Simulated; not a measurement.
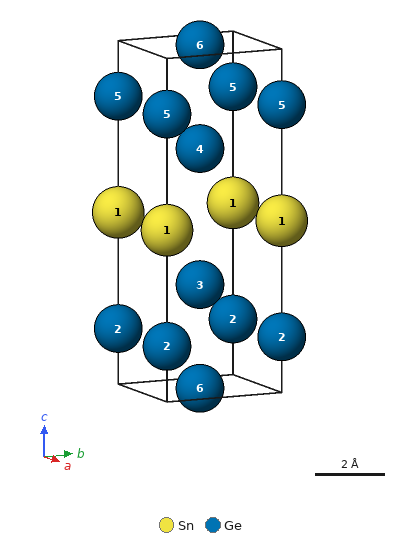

Fig. 1: The structure as given in the input (spheres-only view of the cell of the calculation, seen at an oblique angle; atoms are numbered from 1 in the order of the input).

**Single-point calculation, with input and output: SnGe5**

The run: single-point calculation of SnGe5 (Pmmm, 6 atoms in the cell). Method and program: DFT, PBE, plane waves, PAW, no spin polarisation.

The structure was made by a generator, so it may or may not be a known phase. Figures and captions count atoms from 1; the log counts them from 0 in places.

### The program's output
```
Engine: dft, x86_64-unknown-linux-gnu
Pseudopotentials: kind: paw
Pseudopotential: Sn, paw, valence charge 14, recommended cutoff 420 eV (normal), Sn.paw
Pseudopotential: Ge, paw, valence charge 14, recommended cutoff 420 eV (normal), Ge.paw
Functional definition: PBE
  parameter kappa = 0.804
  parameter beta = 0.06672455060314922
  exchange = pbe_x(kappa = kappa, mu = beta*pi^2/3)
  correlation = pbe_c(beta = beta)
Crystal: 6 atoms, lattice volume = 124.887 Å³
Basis set: ecut = 420 eV, 2453 PW (Γ), exchange–correlation on 48×50×144 points (8 copies of the dense FFT grid, shifted against one another)
Bands: 51, of which v1, the nominal top of the filled ones, is band 42 counted from 1 (41 counted from 0)
Symmetry: 8 space group operations
Space group: Pmmm (ITA 47), of the structure as read, at distance tolerance 5.0e-5 Å
k-points: 126 of 480
Non-local potential: Sn, projectors of the file, l = 0: 2, l = 1: 2, l = 2: 2, l = 3: 2
Non-local potential: Ge, projectors of the file, l = 0: 2, l = 1: 2, l = 2: 3, l = 3: 1
PAW form: soft (Blöchl's): semilocal exchange-correlation on the pseudo side does not see the compensation charge
PAW one-centre angular grid: Sn, 590 points (default); XC on 64 Gauss nodes
PAW one-centre angular grid: Ge, 590 points (default); XC on 64 Gauss nodes
Initial density: superposition of atomic densities (neutral atoms: chi_scale 0, normalization atom), corrected by the library's trained network
Initial wavefunctions: pseudopotential atomic-orbital guess
Functional: x = pbe(κ = 0.804, μ = 0.2195149727645171), c = pbe(β = 0.06672455060314922)
SCF iter   1: F=—  HF=-27497.446217 eV  |F-HF|=—  |Δ(HF+E_count)|=         —  Δρ=1.35e-3  dr2=1.19e-2  ethr=1.77e-3  ⟨swp⟩=6.3  Hψ=23001  notcnv=0  defer=1
SCF iter   2: F=—  HF=-27497.443204 eV  |F-HF|=—  |Δ(HF+E_count)|=   3.01e-3  Δρ=7.77e-4  dr2=2.34e-3  ethr=1.42e-5  ⟨swp⟩=2.0  Hψ=8124  notcnv=0  defer=6
SCF iter   3: F=—  HF=-27497.443099 eV  |F-HF|=—  |Δ(HF+E_count)|=   1.04e-4  Δρ=3.12e-4  dr2=1.21e-4  ethr=2.78e-6  ⟨swp⟩=2.0  Hψ=10648  notcnv=0  defer=6
SCF iter   4: F=—  HF=-27497.443025 eV  |F-HF|=—  |Δ(HF+E_count)|=   7.47e-5  Δρ=1.20e-4  dr2=1.65e-5  ethr=1.44e-7  ⟨swp⟩=2.0  Hψ=11328  notcnv=0  defer=6
SCF iter   5: F=—  HF=-27497.443037 eV  |F-HF|=—  |Δ(HF+E_count)|=   1.20e-5  Δρ=2.95e-5  dr2=1.32e-6  ethr=1.97e-8  ⟨swp⟩=2.3  Hψ=10547  notcnv=0  defer=6
SCF iter   6: F=—  HF=-27497.443037 eV  |F-HF|=—  |Δ(HF+E_count)|=   2.27e-8  Δρ=1.22e-5  dr2=1.25e-7  ethr=1.57e-9  ⟨swp⟩=2.4  Hψ=10355  notcnv=0  defer=6
SCF iter   7: F=-27497.443037 eV  HF=-27497.443037 eV  |F-HF|=9.46e-9  |Δ(HF+E_count)|=   7.93e-8  Δρ=2.36e-6  dr2=7.18e-9  ethr=1.19e-10  ⟨swp⟩=8.2  Hψ=24147  notcnv=0
SCF 1 converged in 7 iterations: F = -27497.443037 eV  dr2 = 7.18e-9
  greatest PAW one-centre occupation: 0.998 electrons in one spin orbital (limit 2), on the Ge atom at site 5 (counted from 0), in its partial waves of l = 2
SCF converged after 7 iterations
Free energy (F): -27497.443037 eV
Harris-Foulkes:  -27497.443037 eV  (|F-HF|=9.46e-9)
Internal energy: -27497.431126 eV  (E = F + TS)
E sigma→0 (E₀):  -27497.437081 eV
Entropy (-TS):   -0.011911 eV (-1.985 meV/atom)
Fermi energy:    10.661183 eV
--- Per-component energies (eV) ---
  E_band       = -678.581188
  E_kinetic    = 734.943726
  E_local      = -11929.019268  (includes V_loc(G=0)·N_el)
  E_nonlocal   = 2041.660673
  E_hartree    = 5386.617544
  E_xc         = -760.162870
  E_vxc        = -417.841271  (∫ρ·V_xc dr)
  E_paw        = -14214.628185  (= ΣΔE_a)
  E_vpaw       = -1881.563421  (= ΣTr[D̂ρ^β])
  E_aug_tail   = 0.001521  (compensation charges beyond the density's cutoff)
  E_ewald      = -8756.844266
  E_smearing   = -0.011911  (= −TS)
  E_closure    = -0.000000  (closes the sum)
  Σ components = -27497.443037   (vs F -27497.443037, Δ=0.00e0)
--- Forces (eV/Å), atoms counted from 1 ---
  atom   1  Sn    -0.00000000     0.00000000     0.00000000
  atom   2  Ge     0.00000000     0.00000000     0.00043975
  atom   3  Ge     0.00000000     0.00000000    -0.00144109
  atom   4  Ge     0.00000000     0.00000000     0.00144109
  atom   5  Ge     0.00000000     0.00000000    -0.00043975
  atom   6  Ge     0.00000000     0.00000000     0.00000000
  max |Σ_I F_I| component: 1.58e-30 eV/Å
--- Stress (GPa, compression-positive) ---
       -0.034843       0.000000       0.000000
        0.000000      -0.010951       0.000000
        0.000000       0.000000      -0.017155
  P = ⅓ Tr σ = -0.0210 GPa (-0.210 kbar)
--- Band table (eV; the first three rows and the last of 126) ---
  k-point 0: bands = ["-14.1328", "-14.1173", "-14.1135", "-14.1122", "-14.1075", "-14.0677", "-14.0603", "-14.0584", "-14.0473", "-14.0458", "-14.0435", "-14.0382", "-14.0367", "-14.0359", "-14.0307", "-14.0111", "-14.0087", "-13.9968", "-13.9889", "-13.9860", "-13.9838", "-13.9833", "-13.9721", "-13.9626", "-13.9581", "-10.9418", "-10.8672", "-10.8423", "-10.8177", "-10.8062", "-2.0584", "-0.9055", "0.1146", "3.6792", "3.9610", "7.3155", "8.6882", "9.8703", "10.0226", "10.9217", "10.9679", "11.0885", "11.2041", "12.0938", "13.3789", "14.0047", "14.5421", "14.5588", "15.0926", "15.1107", "16.0710"]
  k-point 1: bands = ["-14.1328", "-14.1173", "-14.1135", "-14.1122", "-14.1075", "-14.0678", "-14.0602", "-14.0584", "-14.0473", "-14.0457", "-14.0434", "-14.0383", "-14.0368", "-14.0366", "-14.0306", "-14.0105", "-14.0089", "-13.9967", "-13.9890", "-13.9857", "-13.9841", "-13.9833", "-13.9721", "-13.9627", "-13.9581", "-10.9418", "-10.8672", "-10.8423", "-10.8177", "-10.8062", "-2.0023", "-1.1519", "0.5609", "2.5699", "5.1414", "7.1042", "8.7474", "9.6378", "9.7671", "10.4998", "11.0202", "11.5174", "11.6839", "11.8966", "13.3761", "13.5576", "13.7520", "15.1016", "15.5428", "15.6947", "15.9853"]
  k-point 2: bands = ["-14.1327", "-14.1172", "-14.1135", "-14.1122", "-14.1075", "-14.0679", "-14.0601", "-14.0585", "-14.0472", "-14.0457", "-14.0434", "-14.0384", "-14.0371", "-14.0368", "-14.0304", "-14.0095", "-14.0095", "-13.9966", "-13.9890", "-13.9853", "-13.9846", "-13.9833", "-13.9721", "-13.9628", "-13.9580", "-10.9418", "-10.8672", "-10.8423", "-10.8177", "-10.8062", "-1.9239", "-1.3576", "1.3365", "1.5900", "6.3106", "6.3782", "8.8291", "9.4332", "9.4839", "10.3241", "11.0895", "11.7196", "12.2327", "12.2559", "12.6401", "12.6712", "14.3174", "14.9485", "15.2694", "15.7149", "17.1354"]
  k-point 125: bands = ["-14.1272", "-14.1216", "-14.1148", "-14.1049", "-14.0802", "-14.0642", "-14.0604", "-14.0516", "-14.0470", "-14.0397", "-14.0331", "-14.0307", "-14.0286", "-14.0182", "-14.0052", "-14.0028", "-13.9963", "-13.9962", "-13.9951", "-13.9918", "-13.9882", "-13.9856", "-13.9854", "-13.9762", "-13.9762", "-10.8877", "-10.8753", "-10.8558", "-10.8210", "-10.7511", "2.8959", "3.2340", "3.5267", "3.8780", "4.7954", "5.6567", "5.6867", "5.8821", "6.1448", "6.1702", "8.7837", "8.8135", "8.8530", "8.9340", "9.4376", "9.4987", "12.2556", "13.0495", "13.4450", "13.5839", "14.4699"]
```

The run was set up as follows.

### The input
```yaml
crystal:
  lattice:
    - [3.3126582904, 0.0, 0.0]
    - [0.0, 3.7054238351, 0.0]
    - [0.0, 0.0, 10.1742481736]
  atoms:
    - { symbol: Sn, position: [0.0, 0.0, 0.5] }
    - { symbol: Ge, position: [0.0, 0.0, 0.1618558228] }
    - { symbol: Ge, position: [0.5, 0.5, 0.3020105402] }
    - { symbol: Ge, position: [0.5, 0.5, 0.6979894598] }
    - { symbol: Ge, position: [0.0, 0.0, 0.8381441772] }
    - { symbol: Ge, position: [0.5, 0.5, 0.0] }
basis:
  ecutwfc: 420
kpoints:
  mp_grid: { grid: [12, 10, 4] }
hamiltonian:
  xc: pbe
scf:
  occupations: { method: gaussian, width: 0.1 }
  mixing: { preconditioner: kerker_dos }
  algorithm: density_mixing
output:
  forces: true
  eigenvalues: true
  stress: true
```

Run as:
```bash
dft run input.yaml --threads 1 --pin off --max-ram 2560MiB --backend cpu --events-out ev --progress --plain --runs-dir out
```

### Key numbers

| quantity | value |
| --- | --- |
| outcome | converged |
| space group (tolerance 0.01 Å) | Pmmm (47) |
| electrons treated | 84 |
| free energy | −27497.4430 eV |
| Fermi energy | 10.661 eV |
| gap on the k-point mesh | none (metallic) |
| pressure | −0.02 GPa |
| largest force (length of the vector) | 0.001 eV/Å |
| hardware | 1 thread of Intel Xeon (Granite Rapids), 192 GiB of memory available, shared host |
| wall time | 21 s |
| peak memory | 0.79 GiB |

Settings chosen away from the usual ones: scf.mixing.preconditioner set to kerker_dos; scf.algorithm set to density_mixing.
